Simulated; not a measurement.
**Run report: WSi₂, geometry relaxation**

- system: WSi₂ (I4/mmm, 3 atoms in the cell)
- method: DFT, PBE, plane-wave PAW, default files, scalar-relativistic, frozen cores, no spin polarisation

Its volume is 1.02 times that of the source entry. It belongs to a series of runs on one base structure; here: volume scaled by 1.02, ions relaxed. Figures and captions count atoms from 1; the log counts them from 0 in places.

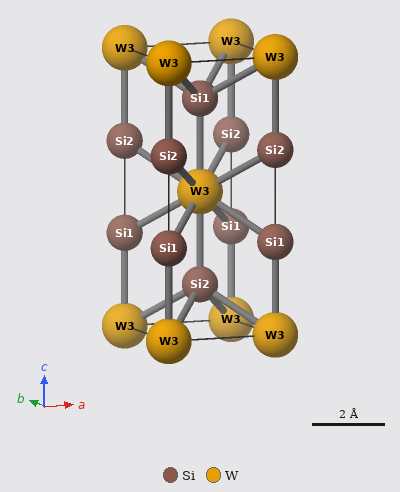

**Figure 1.** The structure as given in the input (ball-and-stick view of the cell 2 times as large as that of the calculation, set on its symmetry axes, seen slightly off an axis; atoms are numbered from 1 in the order of the input).

The input
```yaml
crystal:
  lattice:
    - [-1.617542032, 1.617542032, 3.9408775768]
    - [1.617542032, -1.617542032, 3.9408775768]
    - [1.617542032, 1.617542032, -3.9408775768]
  atoms:
    - { symbol: Si, position: [0.3343886318, 0.3343886318, 0.0] }
    - { symbol: Si, position: [0.6656113682, 0.6656113682, 0.0] }
    - { symbol: W, position: [0.0, 0.0, 0.0] }
kpoints:
  mp_grid: { grid: [20, 20, 20] }
scf:
  occupations: { method: fermi_dirac, width: 0.05 }
hamiltonian:
  xc: pbe
  pseudopotentials: { kind: paw, frozen_core: stored }
output:
  forces: true
  stress: true
  populations: true
  efg: {}
  write_density: true
  write_potential: true
  elf: true
  volumetric_format: npy
relax:
  f_tol: 0.02
  max_steps: 60
```

Launch command:
```bash
dft run input.yaml --threads 1 --pin off --max-ram 3072MiB --backend cpu --events-out ev --progress --plain --runs-dir out
```

Log
```
Warning: output.stress: scf.convergence.dr2_threshold = 1e-7 eV (the SCF's general default) is looser than the 3e-10 eV advised for a printed stress (1e-10 eV for each atom of the cell: 3). What an SCF threshold leaves in a stress goes as its square root, and in the free energy as the threshold itself, and one threshold admits the most on a small cell: of the crystals measured, under no hybrid functional and no lock of the moments, on runs that ended without the residual-converged pass, on stresses that held no estimate of that error, the worst erred by over 100 MPa in a component at 1e-7 eV an atom and by under 5 at 1e-10. Every solve of this run answers to scf.convergence.dr2_threshold, and the tensor of one is reported: a single SCF on the reported geometry and on this run's grids (its basis.xc_grid and basis.ecutrho_ratio typed), with scf.convergence.dr2_threshold at 3e-10 eV or tighter, prints it and tightens no other solve. Else set scf.convergence.dr2_threshold to 3e-10 eV or tighter. The threshold is an SCF's pass mark: one that does not reach it within its budget of iterations ends unconverged, or closes short of it on a stop that the run arms, and scf.convergence.dr2_threshold's page says what that costs each kind of run
W: output.efg is read without spin–orbit coupling, which moves field gradients at and beside such atoms by some per cent and up to a factor of two; PAW files take it under magnetization.noncollinear and magnetization.spin_orbit
Engine: dft, x86_64-unknown-linux-gnu
Pseudopotentials: kind: paw
Pseudopotential: Si, paw, valence charge 4, recommended cutoff 420 eV (normal), Si.paw
Pseudopotential: W, paw, valence charge 14, recommended cutoff 420 eV (normal), W.paw
Functional definition: PBE
  parameter kappa = 0.804
  parameter beta = 0.06672455060314922
  exchange = pbe_x(kappa = kappa, mu = beta*pi^2/3)
  correlation = pbe_c(beta = beta)
Crystal: 3 atoms, lattice volume = 41.244 Å³
Basis set: ecut = 420 eV, 833 PW (Γ), exchange–correlation on 64×64×64 points (8 copies of the dense FFT grid, shifted against one another)
Bands: 15, of which v1, the nominal top of the filled ones, is band 11 counted from 1 (10 counted from 0)
Symmetry: 16 space group operations
Space group: I4/mmm (ITA 139), of the structure as read, at distance tolerance 3.5e-5 Å
k-points: 641 of 8000
Non-local potential: Si, projectors of the file, l = 0: 2, l = 1: 2, l = 2: 2
Non-local potential: W, projectors of the file, l = 0: 3, l = 1: 2, l = 2: 2, l = 3: 1
PAW form: soft (Blöchl's): semilocal exchange-correlation on the pseudo side does not see the compensation charge
PAW one-centre angular grid: Si, 110 points (default); XC on 64 Gauss nodes
PAW one-centre angular grid: W, 590 points (default); XC on 64 Gauss nodes
Initial density: superposition of atomic densities (neutral atoms: chi_scale 0, normalization atom), corrected by the library's trained network
Initial wavefunctions: pseudopotential atomic-orbital guess
Functional: x = pbe(κ = 0.804, μ = 0.2195149727645171), c = pbe(β = 0.06672455060314922)
SCF iter   1: F=—  HF=-11657.460389 eV  |F-HF|=—  |Δ(HF+E_count)|=         —  Δρ=3.33e-3  dr2=1.78e-3  ethr=1.77e-3  ⟨swp⟩=5.4  Hψ=56313  notcnv=0
preconditioner: auto → Kerker (q_TF=auto, 2.457 Å⁻¹)  [metal: Δε(μ)=0.013 eV  Ē_g=7.984 eV  σ=0.050 eV  W_gap=0.07  n_scr=10 (ndim 8)  ℏωp=21.6 eV  f_vac=0.000  D(μ)=0.25/eV (n_scr^D=0)]
SCF iter   2: F=—  HF=-11657.460797 eV  |F-HF|=—  |Δ(HF+E_count)|=   4.07e-4  Δρ=1.90e-3  dr2=6.86e-4  ethr=8.11e-6  ⟨swp⟩=1.1  Hψ=14841  notcnv=0
SCF iter   3: F=—  HF=-11657.460953 eV  |F-HF|=—  |Δ(HF+E_count)|=   1.56e-4  Δρ=2.04e-4  dr2=2.23e-5  ethr=3.12e-6  ⟨swp⟩=2.5  Hψ=14017  notcnv=0
iter 4 did not close the SCF: its close was put off for the readings that it lacked (scf_convergence_deferred on its scf_iter line)
SCF iter   4: F=-11657.460948 eV  HF=-11657.460948 eV  |F-HF|=2.49e-7  |Δ(HF+E_count)|=   4.50e-6  Δρ=8.24e-5  dr2=1.88e-6  ethr=1.02e-7  ⟨swp⟩=2.5  Hψ=13468  notcnv=0
iter 5 did not close the SCF: its close was put off for the readings that it lacked (scf_convergence_deferred on its scf_iter line)
SCF iter   5: F=-11657.460948 eV  HF=-11657.460948 eV  |F-HF|=6.44e-8  |Δ(HF+E_count)|=   1.07e-7  Δρ=1.32e-5  dr2=1.07e-7  ethr=8.52e-9  ⟨swp⟩=2.0  Hψ=13488  notcnv=0
SCF iter   6: F=-11657.460948 eV  HF=-11657.460948 eV  |F-HF|=1.27e-9  |Δ(HF+E_count)|=   1.17e-8  Δρ=2.58e-6  dr2=3.06e-9  ethr=4.85e-10  ⟨swp⟩=6.4  Hψ=56647  notcnv=0
SCF 1 converged in 6 iterations: F = -11657.460948 eV  dr2 = 3.06e-9
  greatest PAW one-centre occupation: 1.000 electrons in one spin orbital (limit 2), on the W atom at site 2 (counted from 0), in its partial waves of l = 0
relax step   1: F+E_penalty+E_count = -11657.46094827 eV  Δ(F+E_penalty+E_count) = +0.000e0 eV  max|allowed force component| = 4.336e-2 eV/Å  Δτ_max = 0.0000 Å  (6 SCF iters, dr2 threshold 1.00e-5 eV, accepted)
Initial density: handed on by an earlier stage of this run
Initial wavefunctions: those handed on with the density
iter 1 solved again at ethr=8.80e-8 eV; its pass at ethr=3.10e-3 eV (dr2=1.93e-5 eV) is discarded
SCF iter   1: F=—  HF=-11657.461045 eV  |F-HF|=—  |Δ(HF+E_count)|=         —  Δρ=1.57e-4  dr2=1.96e-5  ethr=8.80e-8  ⟨swp⟩=2.0  Hψ=37511  notcnv=0
preconditioner: auto → Kerker (q_TF=auto, 2.457 Å⁻¹)  [metal: Δε(μ)=0.033 eV  Ē_g=7.985 eV  σ=0.050 eV  W_gap=0.16  n_scr=10 (ndim 8)  ℏωp=21.6 eV  f_vac=0.000  D(μ)=0.24/eV (n_scr^D=0)]
SCF iter   2: F=—  HF=-11657.461047 eV  |F-HF|=—  |Δ(HF+E_count)|=   1.43e-6  Δρ=8.90e-5  dr2=6.28e-6  ethr=8.80e-8  ⟨swp⟩=1.0  Hψ=9630  notcnv=0
SCF iter   3: F=—  HF=-11657.461045 eV  |F-HF|=—  |Δ(HF+E_count)|=   1.84e-6  Δρ=1.52e-5  dr2=2.21e-7  ethr=2.85e-8  ⟨swp⟩=2.1  Hψ=13090  notcnv=0
SCF iter   4: F=-11657.461045 eV  HF=-11657.461045 eV  |F-HF|=6.11e-10  |Δ(HF+E_count)|=   5.93e-8  Δρ=3.50e-6  dr2=3.22e-9  ethr=4.55e-10  ⟨swp⟩=8.2  Hψ=54886  notcnv=0
SCF 2 converged in 4 iterations: F = -11657.461045 eV  dr2 = 3.22e-9
relax step   2: F+E_penalty+E_count = -11657.46104483 eV  Δ(F+E_penalty+E_count) = -9.656e-5 eV  max|allowed force component| = 4.709e-3 eV/Å  Δτ_max = 0.0020 Å  (4 SCF iters, accepted)
```

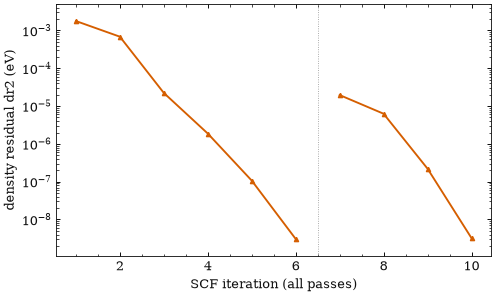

**Figure 2.** Convergence of the self-consistent field: density residual dr2 against the SCF iteration. The dotted lines part the SCF passes of the relaxation: geometry steps, rejected trials and re-solves on a re-selected basis. The passes take 6 and 4 iterations.

```
NSCF: frozen V_eff on 641 k-points
the band table was solved once a step of the walk had ended and its energy, with any forces and stress, was formed, with the checks that follow a solve (54983 applications of the Hamiltonian). They found nothing against the state; the energy, forces and stress were not computed again (output.eigenvalues in the input reference)
SCF converged after 4 iterations
Free energy (F): -11657.461045 eV
Harris-Foulkes:  -11657.461045 eV  (|F-HF|=6.11e-10)
Internal energy: -11657.458986 eV  (E = F + TS)
E sigma→0 (E₀):  -11657.460015 eV
Entropy (-TS):   -0.002059 eV (-0.686 meV/atom)
Fermi energy:    16.359138 eV
--- Per-component energies (eV) ---
  E_band       = -87.732597
  E_kinetic    = 539.599380
  E_local      = -959.820830  (includes V_loc(G=0)·N_el)
  E_nonlocal   = 50.420320
  E_hartree    = 375.157811
  E_xc         = -381.306461
  E_vxc        = -337.776109  (∫ρ·V_xc dr)
  E_paw        = -9588.206921  (= ΣΔE_a)
  E_vpaw       = -130.470847  (= ΣTr[D̂ρ^β])
  E_aug_tail   = -0.000063  (compensation charges beyond the density's cutoff)
  E_ewald      = -1693.302222
  E_smearing   = -0.002059  (= −TS)
  E_closure    = -0.000000  (closes the sum)
  Σ components = -11657.461045   (vs F -11657.461045, Δ=0.00e0)
--- Forces (eV/Å), atoms counted from 1 ---
  atom   1  Si     0.00000000     0.00000000     0.00470902
  atom   2  Si    -0.00000000     0.00000000    -0.00470902
  atom   3  W      0.00000000     0.00000000    -0.00000000
  max |Σ_I F_I| component: 8.33e-17 eV/Å
--- Stress (GPa, compression-positive) ---
       -1.140106       0.000000       0.000000
        0.000000      -1.140106       0.000000
       -0.000000       0.000000      -1.303358
  P = ⅓ Tr σ = -1.1945 GPa (-11.945 kbar)
--- PAW observables at the nuclei: V_zz in 10²¹ V/m², potentials from the cell's mean, atoms counted from 1 ---
  atom   1  Si V_zz =    -0.842881   η = 0.0000   by run symmetry: allowed
            electrostatic potential = -1369.965198 V   contact ρ = none
  atom   2  Si V_zz =    -0.842881   η = 0.0000   by run symmetry: allowed
            electrostatic potential = -1369.965198 V   contact ρ = none
  atom   3  W  V_zz =   -14.502737   η = 0.0000   by run symmetry: allowed
            electrostatic potential = -14812.558123 V   contact ρ = none
--- Band table (eV; the first three rows and the last of 641) ---
  k-point 0: bands = ["-57.4510", "-21.7352", "-21.7191", "-21.7191", "2.4615", "9.6480", "12.6099", "13.1445", "13.5815", "13.5815", "16.9682", "18.9967", "19.3748", "19.3921", "19.3921"]
  k-point 1: bands = ["-57.4506", "-21.7343", "-21.7238", "-21.7233", "2.5413", "9.7208", "12.3275", "13.1603", "13.3734", "13.8792", "16.5535", "18.8714", "19.4521", "19.4674", "19.6150"]
  k-point 2: bands = ["-57.4497", "-21.7377", "-21.7355", "-21.7316", "2.7779", "9.9298", "11.8691", "12.8568", "13.2108", "14.3404", "15.6129", "18.6684", "19.6133", "19.6361", "20.1263"]
  k-point 640: bands = ["-57.4508", "-21.7506", "-21.7201", "-21.7201", "4.6837", "5.4767", "12.6415", "13.8476", "15.5307", "15.5307", "15.8818", "15.8818", "17.1385", "20.7929", "21.0277"]
--- Relaxed structure (2 steps of the walk, 2 accepted, 0 SCFs on fresh bases) ---
  F+E_penalty+E_count = -11657.46104483 eV   max|allowed force component| = 4.709e-3 eV/Å
  atoms:
    - { symbol: Si, position: [0.33464331250385654, 0.33464331250385654, -5.2711164157027144e-36] }
    - { symbol: Si, position: [0.6653566874961433, 0.6653566874961433, -6.201313430238485e-37] }
    - { symbol: W, position: [1.8341129208854682e-20, 1.8341129208854688e-20, 5.891247758726563e-36] }
--- Löwdin populations: 3 sites ---
  site symbol       q [e]
     0     Si      3.9372
     1     Si      3.9372
     2      W     13.8897
  spilling = 0.010725 (of n_electrons = 22.000000)
```

File populations.tsv
```
# site	symbol	l	j	q
# orbitals = lowdin
# n_electrons = 22.000000
# spilling = 0.010725
0	Si	0_3S	-	1.200669
0	Si	1_3P	-	2.736493
1	Si	0_3S	-	1.200669
1	Si	1_3P	-	2.736493
2	W	0_5S	-	1.944887
2	W	0_6S	-	0.520159
2	W	1_5P	-	5.985721
2	W	2_5D	-	5.438957
```

File rho_z.tsv
```
# z_ang	rho[e/angstrom^3]
# format = dft-planar-average/11
# lattice	-1.617542032	1.617542032	3.940877577
# lattice	1.617542032	-1.617542032	3.940877577
# lattice	1.617542032	1.617542032	-3.940877577
# sites	3
# site	14	-0.000000000	0.000000000	2.637576653
# site	14	0.000000000	-0.000000000	5.244178501
# site	74	0.000000000	0.000000000	0.000000000
0.000000	8.056652e-1
0.142396	8.019877e-1
0.284793	7.902507e-1
0.427189	7.687897e-1
0.569586	7.360900e-1
0.711982	6.919693e-1
0.854379	6.382382e-1
0.996775	5.785436e-1
1.139172	5.175322e-1
1.281568	4.597605e-1
1.423965	4.088038e-1
1.566361	3.668071e-1
1.708758	3.344765e-1
1.851154	3.113685e-1
1.993551	2.963349e-1
2.135947	2.880283e-1
2.278344	2.853923e-1
2.420740	2.880283e-1
2.563137	2.963349e-1
2.705533	3.113685e-1
2.847930	3.344765e-1
2.990326	3.668071e-1
3.132723	4.088038e-1
3.275119	4.597605e-1
3.417516	5.175322e-1
3.559912	5.785436e-1
3.702309	6.382382e-1
3.844705	6.919693e-1
3.987102	7.360900e-1
4.129498	7.687897e-1
4.271894	7.902507e-1
4.414291	8.019877e-1
```

File v_z.tsv
```
# z_ang	v_es[eV]	v_tot[eV]
# format = dft-planar-average/11
# xc	pbe
# density_cutoff_ev	1680
# datasets	Si=:simpson_from_first_knot:soft	W=:simpson_from_first_knot:soft
# lattice	-1.617542032	1.617542032	3.940877577
# lattice	1.617542032	-1.617542032	3.940877577
# lattice	1.617542032	1.617542032	-3.940877577
# sites	3
# site	14	-0.000000000	0.000000000	2.637576653
# site	14	0.000000000	-0.000000000	5.244178501
# site	74	0.000000000	0.000000000	0.000000000
0.000000	-5.018801e0	-1.977719e1
0.142396	-4.821350e0	-1.953335e1
0.284793	-4.235414e0	-1.880908e1
0.427189	-3.280586e0	-1.762565e1
0.569586	-1.989675e0	-1.601782e1
0.711982	-4.081123e-1	-1.403695e1
0.854379	1.407295e0	-1.175928e1
0.996775	3.387783e0	-9.293696e0
1.139172	5.449460e0	-6.776015e0
1.281568	7.489823e0	-4.347414e0
1.423965	9.392647e0	-2.129537e0
1.566361	1.104804e1	-2.122460e-1
1.708758	1.238441e1	1.349139e0
1.851154	1.338800e1	2.535154e0
1.993551	1.408461e1	3.356117e0
2.135947	1.449482e1	3.830737e0
2.278344	1.462869e1	3.983034e0
2.420740	1.449482e1	3.830737e0
2.563137	1.408461e1	3.356117e0
2.705533	1.338800e1	2.535154e0
2.847930	1.238441e1	1.349139e0
2.990326	1.104804e1	-2.122460e-1
3.132723	9.392647e0	-2.129537e0
3.275119	7.489823e0	-4.347414e0
3.417516	5.449460e0	-6.776015e0
3.559912	3.387783e0	-9.293696e0
3.702309	1.407295e0	-1.175928e1
3.844705	-4.081123e-1	-1.403695e1
3.987102	-1.989675e0	-1.601782e1
4.129498	-3.280586e0	-1.762565e1
4.271894	-4.235414e0	-1.880908e1
4.414291	-4.821350e0	-1.953335e1
```

Trajectory as extended XYZ (Å, eV, eV/Å), 2 frames, from step=1 to step=2
```
3
Lattice="-1.6175 1.6175 3.9409 1.6175 -1.6175 3.9409 1.6175 1.6175 -3.9409" Properties=species:S:1:pos:R:3:forces:R:3 step=1 energy=-11657.46095
Si    0.0000    0.0000    2.6356    0.0000   0.0000   0.0434
Si    0.0000    0.0000    5.2462    0.0000   0.0000  -0.0434
W     0.0000    0.0000    0.0000    0.0000   0.0000   0.0000
3
Lattice="-1.6175 1.6175 3.9409 1.6175 -1.6175 3.9409 1.6175 1.6175 -3.9409" Properties=species:S:1:pos:R:3:forces:R:3 step=2 energy=-11657.46105
Si    0.0000    0.0000    2.6376    0.0000   0.0000   0.0047
Si    0.0000    0.0000    5.2442    0.0000   0.0000  -0.0047
W     0.0000    0.0000    0.0000    0.0000   0.0000   0.0000
```

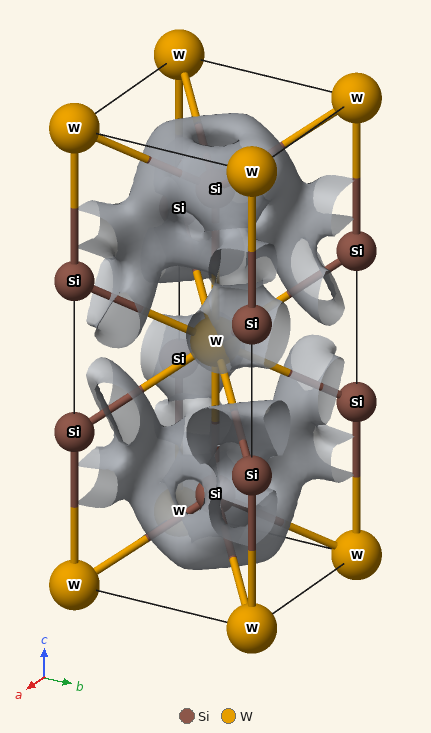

**Figure 3.** Isosurface of the electron localisation function at 0.55 (grey), seen at an oblique angle. Core shells and regions of very low density are left out. Sticks mark near contacts. The outline is the cell set on symmetry axes. Profiles from the grid: Si–W (2.63 Å): the ELF is about 0.45 at the midpoint. Core electrons are frozen (PAW), so the fields are smoothed inside the atomic spheres.

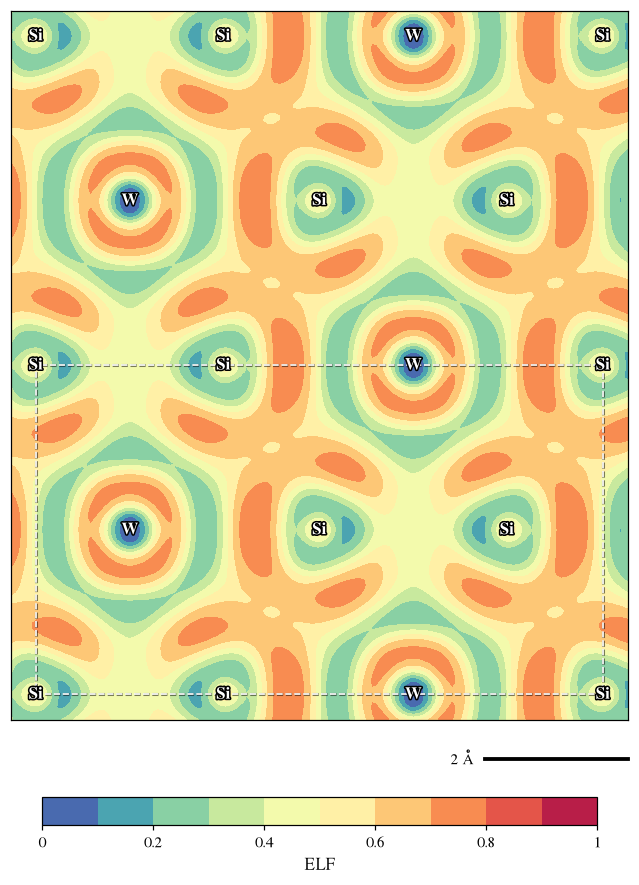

**Figure 4.** ELF on the (110) plane of the conventional cell. The section cuts through Si and W sites. Si–W (2.63 Å): the ELF is about 0.45 at the midpoint. The strong features right at W lie inside the PAW spheres (semicore, d or f shells) and say nothing about bonding.

Summary

- outcome: converged
- space group (tolerance 0.01 Å): I4/mmm (139)
- electrons treated: 22
- free energy: −11657.4610 eV
- Fermi energy: 16.359 eV
- pressure: −1.19 GPa
- final volume: 41.24 Å³
- field gradient V_zz (10²¹ V/m²): Si −0.84, Si −0.84, W −14.50
- largest force (length of the vector) at the end, held atoms and coordinates included: 0.005 eV/Å
- final cell: a = 4.557 Å, b = 4.557 Å, c = 4.557 Å, α = 138.42°, β = 138.42°, γ = 60.27°
- hardware: 1 thread of Intel Xeon @ 2.50GHz (Skylake/Cascade Lake), 189 GiB of memory available, shared host
- wall time: 1.8 min
- peak memory: 0.72 GiB

Warnings of the run: the field gradients leave out spin–orbit coupling; the SCF threshold is looser than advised for the printed stress. Spin–orbit coupling is left out, which matters for W.
